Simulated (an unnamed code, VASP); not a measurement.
## Cross-check of BP between VASP and the unnamed code

One calculation is typed for both programs; each brings its own data sets and cutoff. How far apart do they land?

Calculated with the unnamed code; plane waves, with VASP 6.6.1 beside it; zone-centre phonons at PBE.

### Step 1. The starting structure

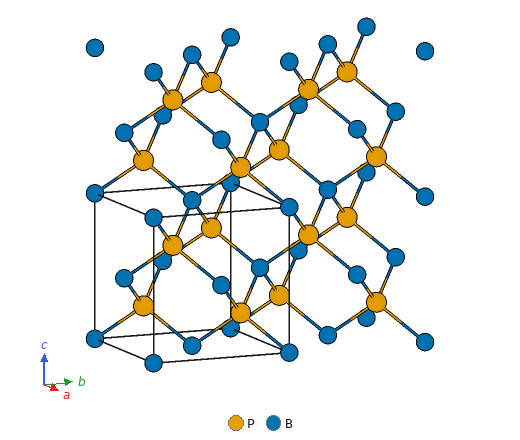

The starting structure, seen slightly off an axis (phosphorus orange, boron blue). 1×2×2 cells are drawn. This picture shows the conventional cell, with its axes. Bonds to atoms that aren't drawn are left out. Some periodic images of atoms are drawn too.

Coordinates:

```xyz
2
Lattice="0.0000 2.2734 2.2734 2.2734 0.0000 2.2734 2.2734 2.2734 0.0000" Properties=species:S:1:pos:R:3 pbc="T T T"
P     3.4101    3.4101    3.4101
B     0.0000    0.0000    0.0000
```

### Step 2. VASP: zone-centre phonons, PBE

Second derivatives magnify differences that forces hide, and they need a tight electronic threshold.

Lines of VASP's logs that name or quote its potential files are left out.

INCAR reads:

```
SYSTEM = BP
PREC = Accurate
ENCUT = 450
EDIFF = 1E-08
NELM = 100
ISMEAR = 0
SIGMA = 0.03
LREAL = .FALSE.
ALGO = Normal
GGA = PE
NBANDS = 10
LORBIT = 11
LWAVE = .FALSE.
LCHARG = .FALSE.
KPAR = 2
IBRION = 8
LEPSILON = .TRUE.
ISIF = 2
```

POSCAR reads:

```
BP
1.0
    0.0000000000      2.2733687899      2.2733687899
    2.2733687899      0.0000000000      2.2733687899
    2.2733687899      2.2733687899      0.0000000000
P B
1 1
Direct
    0.7500000000      0.7500000000      0.7500000000
    0.0000000000      0.0000000000      0.0000000000
```

KPOINTS reads:

```
Automatic mesh
0
Gamma
8 8 8
0 0 0
```

PAW data sets: P and B (PBE family, release 64).

The run is started by

```sh
$ mpirun -np 2 vasp_std
```

Numbers of over 12 decimals in the logs are rounded to 6 here.

Output:

```text
[banner, memory and clock lines left out]
running    2 mpi-ranks, on    1 nodes
 distrk:  each k-point on    1 cores,    2 groups
 distr:  one band on    1 cores,    1 groups

 POSCAR found type information on POSCAR P B
 POSCAR found :  2 types and       2 ions
 LDA part: xc-table for (Slater+PW92), standard interpolation
 POSCAR, INCAR and KPOINTS ok, starting setup
 FFT: planning ... GRIDC
 FFT: planning ... GRID_SOFT
 FFT: planning ... GRID
 WAVECAR not read
 entering main loop
       N       E                     dE             d eps       ncg     rms          rms(c)
DAV:   1     0.562449019308E+01    0.56245E+01   -0.36960E+03   588   0.643E+02
DAV:   2    -0.132457567806E+02   -0.18870E+02   -0.18347E+02   842   0.102E+02
DAV:   3    -0.136229264425E+02   -0.37717E+00   -0.37668E+00   700   0.133E+01
DAV:   4    -0.136244243759E+02   -0.14979E-02   -0.14977E-02   714   0.982E-01
DAV:   5    -0.136244317096E+02   -0.73337E-05   -0.73332E-05   704   0.630E-02    0.715E+00
DAV:   6    -0.130248164334E+02    0.59962E+00   -0.14320E+00   648   0.554E+00    0.387E+00
DAV:   7    -0.129358206082E+02    0.88996E-01   -0.23457E-01   742   0.258E+00    0.131E+00
DAV:   8    -0.129279538090E+02    0.78668E-02   -0.28126E-02   650   0.985E-01    0.204E-01
DAV:   9    -0.129282695411E+02   -0.31573E-03   -0.66005E-04   660   0.186E-01    0.120E-01
DAV:  10    -0.129284698738E+02   -0.20033E-03   -0.28852E-04   688   0.110E-01    0.290E-02
DAV:  11    -0.129284793869E+02   -0.95131E-05   -0.10229E-05   762   0.228E-02    0.309E-02
DAV:  12    -0.129284803639E+02   -0.97703E-06   -0.37279E-06   670   0.105E-02    0.730E-03
DAV:  13    -0.129284803347E+02    0.29224E-07   -0.72869E-08   736   0.202E-03    0.444E-03
DAV:  14    -0.129284804069E+02   -0.72241E-07   -0.34911E-08   634   0.112E-03    0.439E-04
DAV:  15    -0.129284803835E+02    0.23451E-07   -0.19871E-09   336   0.323E-04    0.583E-04
DAV:  16    -0.129284803866E+02   -0.31728E-08   -0.55562E-10   320   0.126E-04
   1 F= -.12928480E+02 E0= -.12928480E+02  d E =-.832959E-23
 Linear response reoptimize wavefunctions to high precision
DAV:   1    -0.129284803857E+02    0.89756E-09   -0.34898E-11   360   0.400E-05
DAV:   2    -0.129284803857E+02   -0.68212E-11   -0.17721E-12   318   0.111E-05
 Linear response G [H, r] |phi>, progress :
  Direction:   1
       N       E                     dE             d eps       ncg     rms
RMM:   1    -0.455167488391E+02   -0.45517E+02   -0.95066E+01  1448   0.449E+01
RMM:   2    -0.335057576391E+02    0.12011E+02   -0.27482E+00   940   0.113E+01
RMM:   3    -0.334990749419E+02    0.66827E-02   -0.15207E-03   989   0.122E+00
RMM:   4    -0.335087874183E+02   -0.97125E-02   -0.62735E-02  1017   0.154E-01
RMM:   5    -0.335028474036E+02    0.59400E-02   -0.28886E-03  1023   0.208E-02
RMM:   6    -0.335026399757E+02    0.20743E-03   -0.79960E-04  1048   0.344E-03
RMM:   7    -0.335025536766E+02    0.86299E-04    0.59998E-05  1018   0.841E-04
RMM:   8    -0.335025397787E+02    0.13898E-04    0.24674E-04   886   0.444E-04
RMM:   9    -0.335025461037E+02   -0.63250E-05    0.28611E-04   759   0.394E-04
RMM:  10    -0.335025440823E+02    0.20214E-05    0.21927E-04   695   0.386E-04
RMM:  11    -0.335025453839E+02   -0.13016E-05    0.24372E-04   601   0.385E-04
RMM:  12    -0.335025473649E+02   -0.19810E-05    0.25077E-04   519   0.385E-04
 Linear response G [H, r] |phi>, progress :
  Direction:   2
       N       E                     dE             d eps       ncg     rms
RMM:   1    -0.420438825281E+02   -0.42044E+02   -0.93367E+01  1441   0.429E+01
RMM:   2    -0.341805668931E+02    0.78633E+01   -0.16964E+00   935   0.984E+00
RMM:   3    -0.342020337091E+02   -0.21467E-01    0.16546E-02   980   0.102E+00
RMM:   4    -0.342123991515E+02   -0.10365E-01   -0.63310E-02  1015   0.133E-01
RMM:   5    -0.342064541896E+02    0.59450E-02   -0.35295E-03  1020   0.177E-02
RMM:   6    -0.342062490941E+02    0.20510E-03   -0.14626E-03  1047   0.288E-03
RMM:   7    -0.342061619156E+02    0.87179E-04   -0.58178E-04  1020   0.642E-04
RMM:   8    -0.342061663406E+02   -0.44251E-05   -0.54654E-04   881   0.308E-04
RMM:   9    -0.342061674189E+02   -0.10783E-05   -0.61600E-04   782   0.267E-04
RMM:  10    -0.342061580646E+02    0.93544E-05   -0.44070E-04   725   0.262E-04
RMM:  11    -0.342061650734E+02   -0.70089E-05   -0.51191E-04   633   0.259E-04
RMM:  12    -0.342061595490E+02    0.55244E-05   -0.52049E-04   522   0.261E-04
 Linear response G [H, r] |phi>, progress :
  Direction:   3
       N       E                     dE             d eps       ncg     rms
RMM:   1    -0.252811836648E+02   -0.25281E+02    0.64618E+01  1380   0.417E+01
RMM:   2    -0.203099302272E+02    0.49713E+01   -0.24409E+00   933   0.992E+00
RMM:   3    -0.202803313255E+02    0.29599E-01   -0.45919E-02   980   0.113E+00
RMM:   4    -0.202795026100E+02    0.82872E-03   -0.47846E-04  1010   0.146E-01
RMM:   5    -0.202795014978E+02    0.11122E-05   -0.14274E-05  1015   0.208E-02
RMM:   6    -0.202795015647E+02   -0.66882E-07   -0.39921E-07  1021   0.354E-03
RMM:   7    -0.202795015785E+02   -0.13797E-07   -0.43029E-07   984   0.912E-04
RMM:   8    -0.202795016239E+02   -0.45355E-07    0.18266E-06   885   0.494E-04
RMM:   9    -0.202795016493E+02   -0.25434E-07   -0.16308E-06   746   0.432E-04
[...]
RMM:   3    -0.287596189903E+00   -0.30528E-04   -0.26129E-05   965   0.323E-02
RMM:   4    -0.287596469325E+00   -0.27942E-06   -0.34420E-07   979   0.377E-03
RMM:   5    -0.287596475656E+00   -0.63314E-08   -0.55716E-09   966   0.455E-04
 change of polarisation eV/A/(eV/A) component  3 :     0.159    -0.182     0.575
 dielectric tensor                  component  3 :     1.221    -1.404     5.429
 Linear response to external field, progress :
  Direction:   1
       N       E                     dE             d eps       ncg     rms          rms(c)
RMM:   1    -0.553065142420E+00   -0.55307E+00   -0.25141E+00  4250   0.297E+00
RMM:   2    -0.574991006724E+00   -0.21926E-01   -0.56733E-03  3072   0.449E-01    0.124E+00
RMM:   3    -0.562662795585E+00    0.12328E-01   -0.65293E-03  3137   0.474E-01    0.706E-01
RMM:   4    -0.582334919885E+00   -0.19672E-01   -0.67724E-03  3126   0.504E-01    0.121E-01
RMM:   5    -0.588939452546E+00   -0.66045E-02   -0.20506E-04  3144   0.100E-01    0.248E-02
RMM:   6    -0.589096085831E+00   -0.15663E-03   -0.12206E-06  3272   0.136E-02    0.114E-02
RMM:   7    -0.589355755167E+00   -0.25967E-03   -0.11764E-06  3162   0.987E-03    0.655E-04
RMM:   8    -0.589366539639E+00   -0.10784E-04    0.35324E-08  3419   0.967E-04    0.242E-04
RMM:   9    -0.589369684688E+00   -0.31450E-05    0.25808E-08  3303   0.495E-04    0.108E-04
RMM:  10    -0.589369929427E+00   -0.24474E-06    0.16837E-08  2821   0.756E-05    0.411E-05
RMM:  11    -0.589370044813E+00   -0.11539E-06   -0.10284E-08  2319   0.723E-05    0.204E-06
 change of polarisation eV/A/(eV/A) component  1 :     1.101     0.333     0.195
 dielectric tensor                  component  1 :     9.479     2.566     1.503
 Linear response to external field, progress :
  Direction:   2
       N       E                     dE             d eps       ncg     rms          rms(c)
RMM:   1    -0.553182230754E+00   -0.55318E+00   -0.25152E+00  4250   0.297E+00
RMM:   2    -0.574986732945E+00   -0.21805E-01   -0.57463E-03  3074   0.449E-01    0.124E+00
RMM:   3    -0.562661142755E+00    0.12326E-01   -0.65530E-03  3137   0.474E-01    0.706E-01
RMM:   4    -0.582332179296E+00   -0.19671E-01   -0.67843E-03  3125   0.504E-01    0.121E-01
RMM:   5    -0.588939071317E+00   -0.66069E-02   -0.20488E-04  3144   0.100E-01    0.248E-02
RMM:   6    -0.589096808571E+00   -0.15774E-03   -0.12318E-06  3272   0.136E-02    0.114E-02
RMM:   7    -0.589355976028E+00   -0.25917E-03   -0.11849E-06  3163   0.985E-03    0.655E-04
RMM:   8    -0.589366779736E+00   -0.10804E-04    0.23983E-08  3421   0.965E-04    0.242E-04
RMM:   9    -0.589369911626E+00   -0.31319E-05    0.13011E-08  3308   0.491E-04    0.108E-04
RMM:  10    -0.589370154785E+00   -0.24316E-06   -0.59890E-11  2829   0.730E-05    0.413E-05
RMM:  11    -0.589370268770E+00   -0.11399E-06   -0.17683E-09  2336   0.695E-05    0.203E-06
 change of polarisation eV/A/(eV/A) component  2 :     0.321     1.101     0.171
 dielectric tensor                  component  2 :     2.472     9.479     1.315
 Linear response to external field, progress :
  Direction:   3
       N       E                     dE             d eps       ncg     rms          rms(c)
RMM:   1    -0.553073268739E+00   -0.55307E+00   -0.25141E+00  4252   0.297E+00
RMM:   2    -0.574987613397E+00   -0.21914E-01   -0.57450E-03  3072   0.449E-01    0.124E+00
RMM:   3    -0.562661490494E+00    0.12326E-01   -0.65461E-03  3137   0.474E-01    0.706E-01
RMM:   4    -0.582332622179E+00   -0.19671E-01   -0.67775E-03  3127   0.504E-01    0.121E-01
RMM:   5    -0.588938925710E+00   -0.66063E-02   -0.20489E-04  3144   0.100E-01    0.248E-02
RMM:   6    -0.589096728932E+00   -0.15780E-03   -0.12242E-06  3271   0.136E-02    0.114E-02
RMM:   7    -0.589355947425E+00   -0.25922E-03   -0.11812E-06  3163   0.985E-03    0.655E-04
RMM:   8    -0.589366752938E+00   -0.10806E-04    0.26697E-08  3412   0.968E-04    0.242E-04
RMM:   9    -0.589369881004E+00   -0.31281E-05    0.12683E-08  3305   0.493E-04    0.108E-04
RMM:  10    -0.589370127511E+00   -0.24651E-06   -0.54831E-09  2847   0.758E-05    0.413E-05
RMM:  11    -0.589370239805E+00   -0.11229E-06   -0.14435E-08  2321   0.722E-05    0.204E-06
 change of polarisation eV/A/(eV/A) component  3 :     0.250     0.279     1.101
 dielectric tensor                  component  3 :     1.924     2.145     9.479
 Linear response DOF=           2
 Linear response progress:
  Degree of freedom:   1/  2
       N       E                     dE             d eps       ncg     rms          rms(c)
RMM:   1    -0.436709563154E-01   -0.43671E-01    0.33512E-03  4413   0.142E+00
RMM:   2    -0.411060936022E-01    0.25649E-02   -0.42706E-03  2954   0.220E-01    0.146E-01
RMM:   3    -0.407915009915E-01    0.31459E-03   -0.12800E-04  3119   0.365E-02    0.835E-02
RMM:   4    -0.410285616108E-01   -0.23706E-03    0.13487E-04  3063   0.375E-02    0.831E-03
RMM:   5    -0.410069848444E-01    0.21577E-04    0.33393E-05  3225   0.639E-03    0.407E-03
RMM:   6    -0.410017668138E-01    0.52180E-05    0.81400E-06  3220   0.988E-04    0.237E-03
RMM:   7    -0.410006231393E-01    0.11437E-05    0.47989E-06  3205   0.799E-04    0.118E-04
RMM:   9    -0.409998328727E-01    0.19508E-06    0.54846E-06  3336   0.630E-05    0.154E-05
 first order change of Fermi-energy   0.21245E-03
 force on displaced ion       1 direction 1 : -18.879   0.000   0.000
 Born effective charge ion    1 direction 1 :   0.438   0.000   0.000
 Linear response progress:
  Degree of freedom:   2/  2
       N       E                     dE             d eps       ncg     rms          rms(c)
RMM:   1    -0.454486562495E-01   -0.45449E-01   -0.72853E-03  4593   0.114E+00
RMM:   2    -0.414243482172E-01    0.40243E-02    0.57489E-04  2999   0.239E-01    0.141E-01
RMM:   3    -0.415783639407E-01   -0.15402E-03    0.18483E-04  3074   0.821E-02    0.753E-02
RMM:   4    -0.419789953408E-01   -0.40063E-03    0.49987E-05  3010   0.788E-02    0.994E-03
RMM:   5    -0.419674153150E-01    0.11580E-04    0.12621E-05  3186   0.117E-02    0.116E-03
RMM:   6    -0.419688391811E-01   -0.14239E-05    0.13947E-06  3219   0.152E-03    0.496E-04
RMM:   7    -0.419672786728E-01    0.15605E-05    0.11664E-06  3263   0.487E-04    0.108E-04
RMM:   8    -0.419677628324E-01   -0.48416E-06    0.33087E-08  3306   0.134E-04    0.268E-05
RMM:   9    -0.419676752748E-01    0.87558E-07   -0.21600E-07  3422   0.542E-05    0.552E-06
RMM:  10    -0.419676782227E-01   -0.29479E-08   -0.11276E-07  3426   0.277E-05    0.117E-06
[... the rest is left out ...]
```

Hardware: 2 MPI ranks of AMD EPYC 9R14 (Zen 4), shared host.

From OUTCAR (step 2):

```text
ion  position               nearest neighbor table
   1  0.750  0.750  0.750-   2 1.97   2 1.97   2 1.97   2 1.97
   2  0.000  0.000  0.000-   1 1.97   1 1.97   1 1.97   1 1.97

  LATTYP: Found a face centered cubic cell.
 ALAT       =     4.5467375798

 Subroutine GETGRP returns: Found 24 space group operations
 (whereof 24 operations were pure point group operations)

The static configuration has the point symmetry T_d .

 Found     29 irreducible k-points:

   k-points           NKPTS =     29   k-points in BZ     NKDIM =     29   number of bands    NBANDS=     10

   dimension x,y,z NGX =    24 NGY =   24 NGZ =   24
   dimension x,y,z NGXF=    48 NGYF=   48 NGZF=   48

   ENCUT  =  450.0 eV  33.07 Ry    5.75 a.u.   5.56  5.56  5.56*2*pi/ulx,y,z

   NELECT =       8.0000    total number of electrons

 k-points in reciprocal lattice and weights: Automatic mesh
   0.00000000  0.00000000  0.00000000       0.002
   0.12500000  0.00000000  0.00000000       0.016
   0.25000000  0.00000000  0.00000000       0.016
   0.37500000  0.00000000  0.00000000       0.016
   0.50000000  0.00000000  0.00000000       0.008
   0.12500000  0.12500000  0.00000000       0.012
   0.25000000  0.12500000  0.00000000       0.047
   0.37500000  0.12500000  0.00000000       0.047
   0.50000000  0.12500000  0.00000000       0.047
[...]
-0.37500000  0.50000000  0.12500000       0.023
  -0.25000000  0.50000000  0.25000000       0.012

 average (electrostatic) potential at core
       1 -81.3433       2 -24.8723

  Total        0.0009486      0.0009486      0.0009486      0.0000000      0.0000000     -0.0000000
  in kB        0.0646795      0.0646795      0.0646795      0.0000000      0.0000000     -0.0000000
  external PRESSURE =       0.0646795 kB  Pullay stress =       0.0000000 kB

  energy-cutoff  :      450.00
  volume of cell :       23.50
      direct lattice vectors                 reciprocal lattice vectors
     0.000000000  2.273368790  2.273368790    -0.219937919  0.219937919  0.219937919
     2.273368790  0.000000000  2.273368790     0.219937919 -0.219937919  0.219937919
     2.273368790  2.273368790  0.000000000     0.219937919  0.219937919 -0.219937919

 POSITION                                       TOTAL-FORCE (eV/Angst)
 -----------------------------------------------------------------------------------
      3.41005      3.41005      3.41005        -0.000000      0.000000      0.000000
      0.00000      0.00000      0.00000         0.000000     -0.000000     -0.000000
 -----------------------------------------------------------------------------------
    total drift:                               -0.000000     -0.000000     -0.000000

 MACROSCOPIC STATIC DIELECTRIC TENSOR (including local field effects in DFT)
 ------------------------------------------------------
           9.478946    -0.000000    -0.000000
           0.000000     9.478946    -0.000000
          -0.000000    -0.000000     9.478946
 ------------------------------------------------------

 PIEZOELECTRIC TENSOR (including local field effects)  for field in x, y, z        (C/m^2)
          XX          YY          ZZ          XY          YZ          ZX
  --------------------------------------------------------------------------------
  x     0.00000    -0.00000     0.00000     0.00000    -0.09886     0.00000
  y    -0.00000     0.00000    -0.00000     0.00000     0.00000    -0.09886
  z     0.00000    -0.00000    -0.00000    -0.09886     0.00000     0.00000

 BORN EFFECTIVE CHARGES (including local field effects) (in |e|, cummulative output)
 ---------------------------------------------------------------------------------
 ion    1
    1     0.47471     0.00000     0.00000
    2     0.00000     0.47471    -0.00000
    3    -0.00000    -0.00000     0.47471
 ion    2
    1    -0.47471     0.00000    -0.00000
    2    -0.00000    -0.47471     0.00000
    3     0.00000     0.00000    -0.47471

 Eigenvectors and eigenvalues of the dynamical matrix
 ----------------------------------------------------

   1 f  =   23.997246 THz   150.779144 2PiTHz  800.461968 cm-1    99.244591 meV
             X         Y         Z           dx          dy          dz
      3.410053  3.410053  3.410053     0.000000    0.508610    0.000000
      0.000000  0.000000  0.000000     0.000000   -0.860997    0.000000

   2 f  =   23.997246 THz   150.779144 2PiTHz  800.461968 cm-1    99.244591 meV
             X         Y         Z           dx          dy          dz
      3.410053  3.410053  3.410053    -0.508610    0.000000    0.000000
      0.000000  0.000000  0.000000     0.860997    0.000000    0.000000

   3 f  =   23.997246 THz   150.779144 2PiTHz  800.461968 cm-1    99.244591 meV
             X         Y         Z           dx          dy          dz
      3.410053  3.410053  3.410053     0.000000    0.000000   -0.508610
      0.000000  0.000000  0.000000     0.000000    0.000000    0.860997

   4 f/i=    0.001239 THz     0.007783 2PiTHz    0.041319 cm-1     0.005123 meV
             X         Y         Z           dx          dy          dz
      3.410053  3.410053  3.410053     0.860997    0.000000    0.000000
      0.000000  0.000000  0.000000     0.508610    0.000000    0.000000

   5 f/i=    0.001239 THz     0.007783 2PiTHz    0.041319 cm-1     0.005123 meV
             X         Y         Z           dx          dy          dz
      3.410053  3.410053  3.410053     0.000000   -0.860997    0.000000
      0.000000  0.000000  0.000000     0.000000   -0.508610    0.000000

   6 f/i=    0.001239 THz     0.007783 2PiTHz    0.041319 cm-1     0.005123 meV
             X         Y         Z           dx          dy          dz
      3.410053  3.410053  3.410053     0.000000    0.000000    0.860997
      0.000000  0.000000  0.000000     0.000000    0.000000    0.508610

 MACROSCOPIC STATIC DIELECTRIC TENSOR IONIC CONTRIBUTION
 ------------------------------------------------------
           0.091908     0.000000     0.000000
           0.000000     0.091908    -0.000000
           0.000000    -0.000000     0.091908
 ------------------------------------------------------

 ELASTIC MODULI CONTR FROM IONIC RELAXATION (kBar)
 Direction    XX          YY          ZZ          XY          YZ          ZX
 --------------------------------------------------------------------------------
 XX          -0.0000      0.0000      0.0000     -0.0000      0.0000     -0.0000
 YY           0.0000     -0.0000     -0.0000     -0.0000     -0.0000      0.0000
 ZZ           0.0000     -0.0000     -0.0000      0.0000     -0.0000     -0.0000
 XY          -0.0000     -0.0000      0.0000   -164.0440      0.0000      0.0000
 YZ           0.0000     -0.0000     -0.0000      0.0000   -164.0440      0.0000
 ZX          -0.0000      0.0000     -0.0000      0.0000      0.0000   -164.0440
 --------------------------------------------------------------------------------

 PIEZOELECTRIC TENSOR IONIC CONTR  for field in x, y, z        (C/m^2)
          XX          YY          ZZ          XY          YZ          ZX
  --------------------------------------------------------------------------------
  x    -0.00000     0.00000     0.00000     0.00000     0.11554     0.00000
  y     0.00000    -0.00000     0.00000    -0.00000     0.00000     0.11554
  z     0.00000     0.00000    -0.00000     0.11554    -0.00000    -0.00000
```

[end of part 1 of 2]

[Lines on the potential files, build, host, timing and source positions are cut from VASP's logs without a mark.]

[Logs are printed without paths, hosts, clocks, repeated set-up lines and the standing remarks that a program may print on its own settings, such as how far it seeks lower states.]

[Hosts, paths, dates, database ids (printed as entryN), source tags and the programs' standing remarks are cut or masked in the printed files.]
